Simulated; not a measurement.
## Run report: CdS, field-gradient calculation

System: CdS (P6₃mc, 4 atoms in the cell).
Method: DFT, r2SCAN, plane-wave PAW, default files, scalar-relativistic, no spin polarisation.

The structure derives from an entry of the Crystallography Open Database. It belongs to a series of runs on one base structure; here: functional r2SCAN.

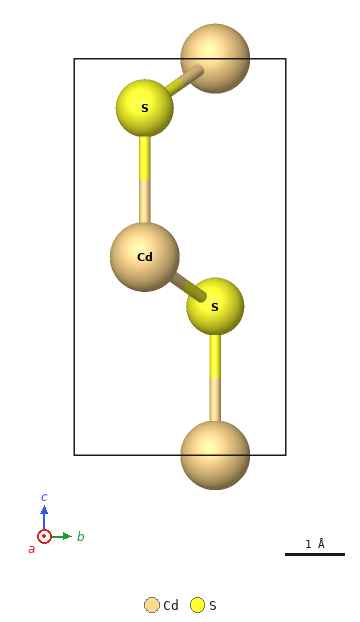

Figure 1. The structure (ball-and-stick view of the cell of the calculation, along the a axis).

## Summary

| quantity | value |
| --- | --- |
| outcome | converged |
| space group (tolerance 0.01 Å) | P6₃mc (186) |
| electrons treated | 52 |
| free energy | −18351.2285 eV |
| Fermi energy | 7.295 eV |
| gap on the k-point mesh | 1.66 eV |
| pressure | 0.68 GPa |
| field gradient V_zz (10²¹ V/m²) | Cd −0.39, Cd −0.39, S 0.11, S 0.11 |
| largest force (length of the vector) | 0.071 eV/Å |
| hardware | 1 thread of Arm Neoverse N1, 54 GiB of memory available, shared host |
| wall time | 56 s |
| peak memory | 0.56 GiB |

The program warns: the field gradients leave out spin–orbit coupling.

## Input file
```yaml
crystal:
  lattice:
    - [4.15, 0.0, 0.0]
    - [-2.075, 3.5940054257, 0.0]
    - [0.0, 0.0, 6.737]
  atoms:
    - { symbol: Cd, position: [0.3333333333, 0.6666666667, 0.0] }
    - { symbol: Cd, position: [0.6666666667, 0.3333333333, 0.5] }
    - { symbol: S, position: [0.3333333333, 0.6666666667, 0.375] }
    - { symbol: S, position: [0.6666666667, 0.3333333333, 0.875] }
kpoints:
  mp_grid: { grid: [9, 9, 5] }
scf:
  occupations: { method: fermi_dirac, width: 0.01 }
hamiltonian:
  xc: r2scan
  pseudopotentials: { kind: paw }
output:
  forces: true
  stress: true
  populations: true
  efg: { quadrupole_moments_barn: { S: -0.0694 }, contact_densities: true }
```

Launch command:
```bash
dft run input.yaml --threads 1 --pin off --max-ram 3072MiB --backend cpu --events-out ev --progress --plain --runs-dir out
```

## Output
```
Cd: output.efg is read without spin–orbit coupling, which moves field gradients at and beside such atoms by some per cent and up to a factor of two; PAW files take it under magnetization.noncollinear and magnetization.spin_orbit
Engine: dft, aarch64-unknown-linux-gnu
Pseudopotentials: kind: paw
Pseudopotential: Cd, paw, valence charge 20, recommended cutoff 500 eV (meta_gga), Cd.paw
Pseudopotential: S, paw, valence charge 6, recommended cutoff 500 eV (meta_gga), S.paw
Functional definition: r2SCAN
  parameter k0 = 0.174
  parameter k1 = 0.065
  parameter a1 = 4.9479
  exchange = r2scan_x(k0 = k0, k1 = k1, a1 = a1)
  correlation = r2scan_c
Crystal: 4 atoms, lattice volume = 100.483 Å³
Basis set: ecut = 500 eV, 2539 PW (Γ), exchange–correlation on 128×128×200 points (64 copies of the dense FFT grid, shifted against one another)
Bands: 32, of which v1, the nominal top of the filled ones, is band 26 counted from 1 (25 counted from 0)
Symmetry: 12 space group operations
Space group: P63mc (ITA 186), of the structure as read, at distance tolerance 4.6e-5 Å
k-points: 36 of 405 (time reversal used)
Non-local potential: Cd, projectors of the file, l = 0: 3, l = 1: 2, l = 2: 2, l = 3: 1
Non-local potential: S, projectors of the file, l = 0: 2, l = 1: 2, l = 2: 2
PAW form: soft (Blöchl's): semilocal exchange-correlation on the pseudo side does not see the compensation charge
PAW frozen core: Cd, regenerated for the run's functional (the file was generated under x = pbe(κ = 0.804, μ = 0.2195149727645171), c = pbe(β = 0.06672455060314922))
PAW frozen core: S, regenerated for the run's functional (the file was generated under x = pbe(κ = 0.804, μ = 0.2195149727645171), c = pbe(β = 0.06672455060314922))
PAW one-centre angular grid: Cd, 590 points (default); XC on 160 Gauss nodes
PAW one-centre angular grid: S, 302 points (default); XC on 160 Gauss nodes
Initial density: superposition of atomic densities (neutral atoms: chi_scale 0, normalization atom), corrected by the library's trained network
Initial wavefunctions: pseudopotential atomic-orbital guess
Functional: x = r2scan, c = r2scan; τ floored in thin density (d = 2e-4 eV/Å³)
SCF iter   1: F=—  HF=-18351.204583 eV  |F-HF|=—  |Δ(HF+E_count)|=         —  Δρ=6.00e-3  dr2=1.91e-2  dr2_τ=3.23e-2  ethr=1.77e-3  ⟨swp⟩=6.5  Hψ=4890  notcnv=0
preconditioner: auto → Resta (q_TF=auto, 2.445 Å⁻¹)  ε∞=4.3  [insulator: Δε(μ)=1.632 eV  Ē_g=12.325 eV  σ=0.010 eV  W_gap=1.00  n_scr=22 (ndim 8)  ℏωp=22.2 eV  f_vac=0.131  D(μ)=0.00/eV (n_scr^D=0)  ε∞_Penn≈4.3]
SCF iter   2: F=—  HF=-18351.226171 eV  |F-HF|=—  |Δ(HF+E_count)|=   2.16e-2  Δρ=3.40e-3  dr2=4.99e-3  dr2_τ=9.45e-4  ethr=3.68e-5  ⟨swp⟩=3.7  Hψ=2555  notcnv=0  defer=65
SCF iter   3: F=—  HF=-18351.228280 eV  |F-HF|=—  |Δ(HF+E_count)|=   2.11e-3  Δρ=7.28e-4  dr2=3.81e-4  dr2_τ=2.28e-5  ethr=9.60e-6  ⟨swp⟩=2.3  Hψ=1330  notcnv=0  defer=65
SCF iter   4: F=—  HF=-18351.228447 eV  |F-HF|=—  |Δ(HF+E_count)|=   1.67e-4  Δρ=1.42e-4  dr2=2.13e-5  dr2_τ=1.09e-6  ethr=7.33e-7  ⟨swp⟩=2.9  Hψ=2105  notcnv=0  defer=65
SCF iter   5: F=—  HF=-18351.228482 eV  |F-HF|=—  |Δ(HF+E_count)|=   3.51e-5  Δρ=4.74e-5  dr2=2.36e-6  dr2_τ=8.44e-8  ethr=4.10e-8  ⟨swp⟩=2.0  Hψ=1663  notcnv=0  defer=65
SCF iter   6: F=—  HF=-18351.228484 eV  |F-HF|=—  |Δ(HF+E_count)|=   1.43e-6  Δρ=8.57e-6  dr2=1.08e-7  dr2_τ=5.75e-9  ethr=4.54e-9  ⟨swp⟩=2.3  Hψ=1785  notcnv=0  defer=65
SCF iter   7: F=-18351.228484 eV  HF=-18351.228484 eV  |F-HF|=2.80e-9  |Δ(HF+E_count)|=   6.18e-8  Δρ=1.89e-6  dr2=3.58e-9  dr2_τ=5.63e-10  ethr=1.92e-10  ⟨swp⟩=8.6  Hψ=4857  notcnv=0
SCF 1 converged in 7 iterations: F = -18351.228484 eV  dr2 = 3.58e-9
  greatest PAW one-centre occupation: 1.002 electrons in one spin orbital (limit 2), on the Cd atom at site 1 (counted from 0), in its partial waves of l = 1
```

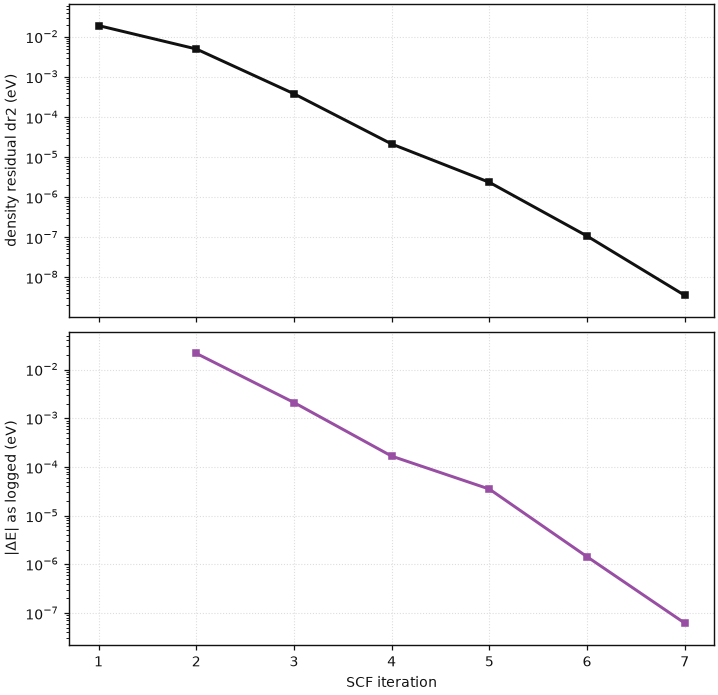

Figure 2. Convergence of the self-consistent field: density residual dr2 and size of the energy change against the SCF iteration. The residual falls at every step.

```
SCF converged after 7 iterations
Free energy (F): -18351.228484 eV
Harris-Foulkes:  -18351.228484 eV  (|F-HF|=2.80e-9)
Internal energy: -18351.228484 eV  (E = F + TS)
E sigma→0 (E₀):  -18351.228484 eV
Fermi energy:    7.295138 eV
--- Per-component energies (eV) ---
  E_band       = -1075.456408
  E_kinetic    = 1224.053155
  E_local      = -8076.642383  (includes V_loc(G=0)·N_el)
  E_nonlocal   = 126.313564
  E_hartree    = 3710.676544
  E_xc         = -520.068699
  E_vxc        = -680.617454  (∫ρ·V_xc dr)
  E_paw        = -9431.819378  (= ΣΔE_a)
  E_vpaw       = -1133.366541  (= ΣTr[D̂ρ^β])
  E_aug_tail   = 0.000013  (compensation charges beyond the density's cutoff)
  E_vtau       = 43.447146  (kinetic-family band-sum trace: ∫τ·v_τ [+ j·A + Jᵃ·Aᵃ] dr)
  E_ewald      = -5382.392226
  E_core_change = -1.349075  (= ΣΔE_core)
  E_smearing   = -0.000000  (= −TS)
  E_closure    = 0.000000  (closes the sum)
  Σ components = -18351.228484   (vs F -18351.228484, Δ=0.00e0)
--- Forces (eV/Å), atoms counted from 1 ---
  atom   1  Cd     0.00000000     0.00000000    -0.07140003
  atom   2  Cd     0.00000000    -0.00000000    -0.07140003
  atom   3  S      0.00000000     0.00000000     0.07139821
  atom   4  S      0.00000000    -0.00000000     0.07139821
  max |Σ_I F_I| component: 3.63e-6 eV/Å
--- Stress (GPa, compression-positive) ---
        0.485988       0.000000      -0.000000
        0.000000       0.485988       0.000000
       -0.000000       0.000000       1.081812
  P = ⅓ Tr σ = 0.6846 GPa (6.846 kbar)
--- PAW observables at the nuclei: V_zz in 10²¹ V/m², potentials from the cell's mean, atoms counted from 1 ---
  atom   1  Cd V_zz =    -0.386889   η = 0.0000   by run symmetry: allowed
            electrostatic potential = -7703.794421 V   contact ρ = 1035212.634603 e/Å³
  atom   2  Cd V_zz =    -0.386889   η = 0.0000   by run symmetry: allowed
            electrostatic potential = -7703.794421 V   contact ρ = 1035212.634603 e/Å³
  atom   3  S  V_zz =    +0.113068   η = 0.0000   by run symmetry: allowed   C_q = -0.1897 MHz
            electrostatic potential = -1633.033028 V   contact ρ = 19736.362360 e/Å³
  atom   4  S  V_zz =    +0.113068   η = 0.0000   by run symmetry: allowed   C_q = -0.1897 MHz
            electrostatic potential = -1633.033028 V   contact ρ = 19736.362360 e/Å³
--- Band table (eV; the first three rows and the last of 36) ---
  k-point 0: bands = ["-97.5844", "-97.5844", "-57.7481", "-57.7481", "-57.7480", "-57.7480", "-57.7480", "-57.7473", "-6.3234", "-5.8951", "-1.4764", "-1.4541", "-1.4541", "-1.3625", "-1.3625", "-1.0316", "-1.0316", "-0.9429", "-0.9429", "-0.5975", "2.0847", "5.6946", "5.6946", "6.4200", "6.4627", "6.4627", "8.1205", "9.7211", "13.4462", "13.4462", "13.7858", "14.5808"]
  k-point 1: bands = ["-97.5844", "-97.5844", "-57.7481", "-57.7481", "-57.7480", "-57.7480", "-57.7479", "-57.7474", "-6.2815", "-5.9342", "-1.4476", "-1.4476", "-1.4451", "-1.3736", "-1.3736", "-1.0212", "-1.0212", "-0.9494", "-0.9494", "-0.7853", "2.4995", "5.7480", "5.7639", "5.7639", "6.3849", "6.3849", "8.7344", "9.7733", "13.4121", "13.4821", "13.4821", "14.1751"]
  k-point 2: bands = ["-97.5844", "-97.5844", "-57.7481", "-57.7481", "-57.7481", "-57.7481", "-57.7478", "-57.7476", "-6.1722", "-6.0391", "-1.4283", "-1.4283", "-1.4001", "-1.4001", "-1.3326", "-1.1046", "-0.9960", "-0.9960", "-0.9685", "-0.9685", "3.4559", "4.6088", "5.9490", "5.9490", "6.1860", "6.1860", "9.5455", "9.8358", "13.0131", "13.3756", "13.6402", "13.6402"]
  k-point 35: bands = ["-97.5844", "-97.5844", "-57.7485", "-57.7485", "-57.7484", "-57.7484", "-57.7476", "-57.7476", "-5.8025", "-5.8025", "-1.2937", "-1.2703", "-1.2703", "-1.2099", "-1.0278", "-1.0278", "-1.0161", "-1.0060", "-0.4462", "-0.4462", "2.5117", "2.5117", "3.8159", "4.2652", "5.2721", "5.2721", "11.4199", "11.4199", "12.4209", "13.2678", "13.4745", "13.4745"]
--- Löwdin populations: 4 sites ---
  site symbol       q [e]
     0     Cd     18.6925
     1     Cd     18.6925
     2      S      7.1246
     3      S      7.1246
  spilling = 0.007034 (of n_electrons = 52.000000)
```

## File populations.tsv
```
# site	symbol	l	j	q
# orbitals = lowdin
# n_electrons = 52.000000
# spilling = 0.007034
0	Cd	0_4S	-	1.997205
0	Cd	0_5S	-	0.715751
0	Cd	1_4P	-	5.999230
0	Cd	2_4D	-	9.980295
1	Cd	0_4S	-	1.997205
1	Cd	0_5S	-	0.715751
1	Cd	1_4P	-	5.999230
1	Cd	2_4D	-	9.980295
2	S	0_3S	-	1.871509
2	S	1_3P	-	5.253123
3	S	0_3S	-	1.871509
3	S	1_3P	-	5.253123
```
